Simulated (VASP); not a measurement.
# How biaxial strain in the (001) plane changes Si, part 2 of 2

Strain engineering needs slopes: what does biaxial strain in the (001) plane do to the lattice and the band edges of Si?

VASP 6.6.1, plane waves and PAW; the level of theory is named at each step.

So far. Step 5 (Band edges, r2SCAN with spin-orbit coupling): The run ends at a pressure of 0.93 GPa.

### 6. The whole series

LASPH is off in runs at LDA and on in runs at TB-mBJ and r2SCAN.

Runs beyond LDA use the data sets made with LDA; this shifts their levels slightly, and their total energies have another zero (at TB-mBJ, which has no energy functional, they mean nothing).

The other members went through these steps as far as the tables show, with the same cutoff and, step by step, the same mesh; 36 runs are not shown. The session took 1.2 core hours (wall time by ranks) on a shared machine.

```
in-plane strain (%)  strain along the normal (%)  in-plane stress, tension positive (GPa)  energy above the unstrained row (meV/atom)  gap on the mesh, LDA (eV)
             -2.000                        1.590                                   -3.700                                       8.944                      0.214
             -1.500                        1.199                                   -2.731                                       4.995                      0.275
             -1.000                        0.800                                   -1.795                                       2.207                      0.335
             -0.500                        0.401                                   -0.885                                       0.553                      0.395
                  0                        0.000                                   -0.003                                       0.000                      0.453
              0.500                       -0.398                                    0.856                                       0.517                      0.368
              1.000                       -0.799                                    1.689                                       2.074                      0.283
              1.500                       -1.208                                    2.492                                       4.645                      0.199
              2.000                       -1.615                                    3.272                                       8.195                      0.116
```

Slopes at zero strain, from cubics through all rows: strain ratio -0.801, stress over strain 174 GPa. For a cubic crystal strained in (001) the ratio is −2C₁₂/C₁₁.

Band edges at TB-mBJ with spin-orbit coupling, counted from the valence-band top at Γ, spin-orbit pairs averaged, with one row partly withheld:

```
in-plane strain (%)  gap (eV)  conduction band at Γ (eV)  Δ or X valley along z (eV)  Δ or X valley along x (eV)  L valley along [111] (eV)  L valley along [-111] (eV)  second valence level below the top (eV)  third valence level below the top (eV)
             -2.000     0.966                      3.061                       1.291                       0.965                      2.178                       2.178                                    0.030                                   0.315
             -1.500     1.031                      3.092                       1.275                       1.030                      2.210                       2.210                                    0.029                                   0.239
             -1.000     1.096                      3.123                       1.258                       1.095                      2.234                       2.234                                    0.028                                   0.165
             -0.500     1.159                      3.152                       1.239                       1.158                      2.248                       2.248                                    0.024                                   0.095
                  0     1.221                      3.177                       1.220                       1.220                      2.255                       2.255                                    0.000                                   0.047
              0.500     1.143                      3.130                       1.141                       1.222                      2.195                       2.195                                    0.059                                   0.096
              1.000     1.057                      3.067                       1.055                       1.216                      2.122                       2.122                                    0.125                                   0.159
              1.500         ?                      2.999                           ?                       1.210                      2.043                       2.043                                    0.191                                   0.224
              2.000     0.883                      2.932                       0.880                       1.204                      1.961                       1.961                                    0.255                                   0.288
```

Conduction masses, in electron masses:

```
in-plane strain (%)  Δz mass, longitudinal  Δz mass, transverse, at 0.85 of Γ–X  L [111] mass, longitudinal  L [111] mass, transverse along [1-10]
             -2.000                  0.981                                0.204                       1.849                                  0.197
             -1.500                  0.974                                0.207                       1.887                                  0.182
             -1.000                  0.967                                0.207                       1.855                                  0.169
             -0.500                  0.959                                0.210                       1.891                                  0.160
                  0                  0.948                                0.211                       1.883                                  0.152
              0.500                  0.943                                0.214                       1.869                                  0.145
              1.000                  0.933                                0.215                       1.847                                  0.140
              1.500                  0.924                                0.218                       1.843                                  0.135
              2.000                  0.916                                0.219                       1.780                                  0.132
```

Band edges at r2SCAN with spin-orbit coupling, counted from the valence-band top at Γ, spin-orbit pairs averaged:

```
in-plane strain (%)  gap (eV)  conduction band at Γ (eV)  Δ or X valley along z (eV)  Δ or X valley along x (eV)  L valley along [111] (eV)  L valley along [-111] (eV)  second valence level below the top (eV)  third valence level below the top (eV)
             -2.000     0.478                      2.613                       0.821                       0.478                      1.849                       1.849                                    0.030                                   0.305
             -1.500     0.543                      2.644                       0.800                       0.542                      1.882                       1.882                                    0.029                                   0.231
             -1.000     0.607                      2.674                       0.778                       0.606                      1.905                       1.905                                    0.028                                   0.160
             -0.500     0.670                      2.704                       0.755                       0.669                      1.918                       1.918                                    0.024                                   0.093
                  0     0.732                      2.730                       0.732                       0.732                      1.922                       1.922                                    0.000                                   0.048
              0.500     0.652                      2.684                       0.651                       0.736                      1.861                       1.861                                    0.057                                   0.094
              1.000     0.565                      2.620                       0.564                       0.734                      1.787                       1.787                                    0.120                                   0.154
              1.500     0.477                      2.554                       0.475                       0.732                      1.706                       1.706                                    0.183                                   0.217
              2.000     0.390                      2.488                       0.388                       0.730                      1.622                       1.622                                    0.244                                   0.278
```

Conduction masses, in electron masses:

```
in-plane strain (%)  Δz mass, longitudinal  Δz mass, transverse, at 0.85 of Γ–X  L [111] mass, longitudinal  L [111] mass, transverse along [1-10]
             -2.000                  0.960                                0.185                       1.794                                  0.180
             -1.500                  0.953                                0.186                       1.856                                  0.166
             -1.000                  0.942                                0.188                       1.840                                  0.152
             -0.500                  0.934                                0.190                       1.847                                  0.142
                  0                  0.926                                0.191                       1.859                                  0.133
              0.500                  0.920                                0.192                       1.846                                  0.127
              1.000                  0.908                                0.193                       1.849                                  0.122
              1.500                  0.901                                0.195                       1.795                                  0.118
              2.000                  0.891                                0.196                       1.730                                  0.114
```

### 7. Fit and prediction

The quantity to fit is the splitting of the Δ or X valleys (z less x) at TB-mBJ with spin-orbit coupling: 0.326, 0.244, 0.163, 0.081, 0.000, -0.081, -0.161, -0.324 eV in the rows shown.

Fitting a parabola to the 8 known rows (d: strain along the axis less the strain across it, in %) gives E = 1.54e-4 d² + 0.09011 d + 5.49e-5 in eV; the residuals are 5.8e-5 eV r.m.s.

At d = -2.708 this predicts -0.2428 eV.

### 8. The withheld row

The calculation gives -0.2427 eV, so the prediction is 0.0001 eV too low.

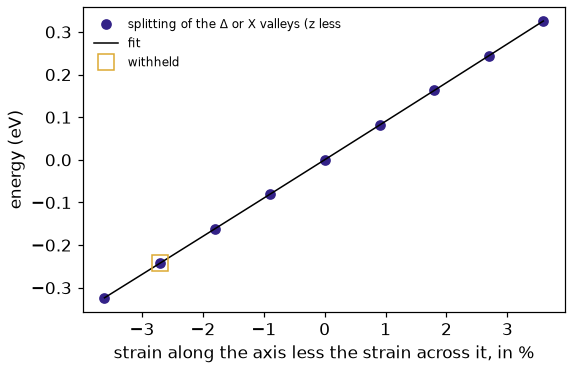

The rows, the fit and the withheld row.

The splitting is Ξu times d, with d as a fraction, so the linear term gives Ξu = 9.0 eV.

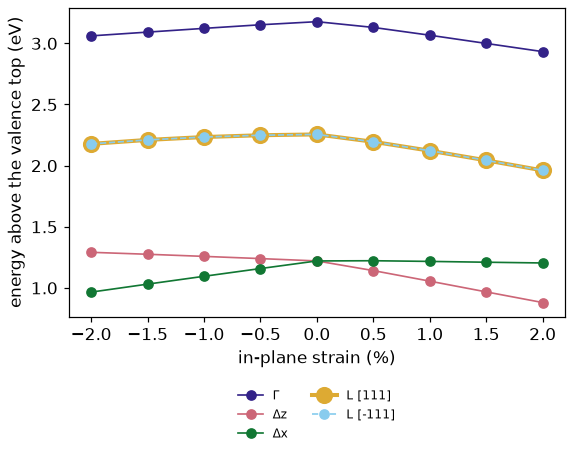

Conduction valleys at TB-mBJ with spin-orbit coupling.

### 9. Results

```yaml
ratio_of_normal_to_in_plane_strain: -0.801
biaxial_modulus: 174 GPa
gap_of_the_unstrained_cell_tb_mbj_with_spin_orbit_coupling: 1.22 eV
gap_of_the_unstrained_cell_r2scan_with_spin_orbit_coupling: 0.73 eV
shear_deformation_potential_u_of_the_delta_or_x_valleys: 9.0 eV
error_of_the_predicted_row: -0.1 meV
```

**Reading.** As a check, the curvature of the energy gives 174 GPa for the same modulus (energy per volume = M × strain²), 0 % from the slope of the stress. At TB-mBJ with spin-orbit coupling the lowest conduction valley is Δ or X throughout, and the gap runs between 0.88 and 1.22 eV. At r2SCAN with spin-orbit coupling the lowest conduction valley is Δ or X throughout, and the gap runs between 0.39 and 0.73 eV. Hole masses are left out throughout, since the top bands are degenerate or cross in many series; of conduction masses, those of the Γ, L and (for Si and Ge under (001) strain) Δ valleys are kept where they change by under an eighth between rows. A measured gap of unstrained Si is 1.1 eV (arxiv:1111.5263, band gap, quoted experimental value, temperature not given); the static gaps here belong to the lattice relaxed at LDA. TB-mBJ is a potential fitted for gaps; it has no energy functional, so its total energies and forces mean nothing, and its bands tend to come out too narrow. r2SCAN opens gaps somewhat over GGA but leaves them below measured values as a rule. Δ or X levels are the lowest on their line, refined by a parabola unless they lie at X; the gap is read from all points sampled and can differ from the lowest valley by some meV, or by tens of meV where strain moves the valence top off Γ. Temperature, zero-point motion and excitons are left out.

Measured cost of this study's runs, whether or not they are used above (VASP, Si, 2 atoms, cutoff 450 eV), on shared hosts:

| run | level | k-mesh | hardware | runs | wall time |
| --- | --- | --- | --- | --- | --- |
| cell relaxation | LDA | 10×10×10 | 8 MPI ranks of Intel Xeon 6975P-C (Granite Rapids) | 2 | 2 to 3.4 s each |
| relaxation of atoms | LDA | 10×10×10 | 2 MPI ranks of Intel Xeon 6975P-C (Granite Rapids) | 14 | 3.4 to 7.8 s each |
| SCF and bands | TB-mBJ, spin-orbit | 8×8×8 | 2 MPI ranks of Intel Xeon 6975P-C (Granite Rapids) | 9 | 44 to 86 s each |
| SCF and bands | r2SCAN, spin-orbit | 8×8×8 | 2 MPI ranks of Intel Xeon 6975P-C (Granite Rapids) | 8 | 94 s to 2.5 min each |

[Lines on the potential files, build, host, timing and source positions are cut from VASP's logs without a mark.]

[Logs are printed without paths, hosts, clocks, repeated set-up lines and the standing remarks that a program may print on its own settings, such as how far it seeks lower states.]

[Hosts, paths, dates, database ids (printed as entryN), source tags and the programs' standing remarks are cut or masked in the printed files.]

[In band tables of VASP the shares of atoms and orbitals are scaled to a sum of 1 inside the atoms' spheres.]
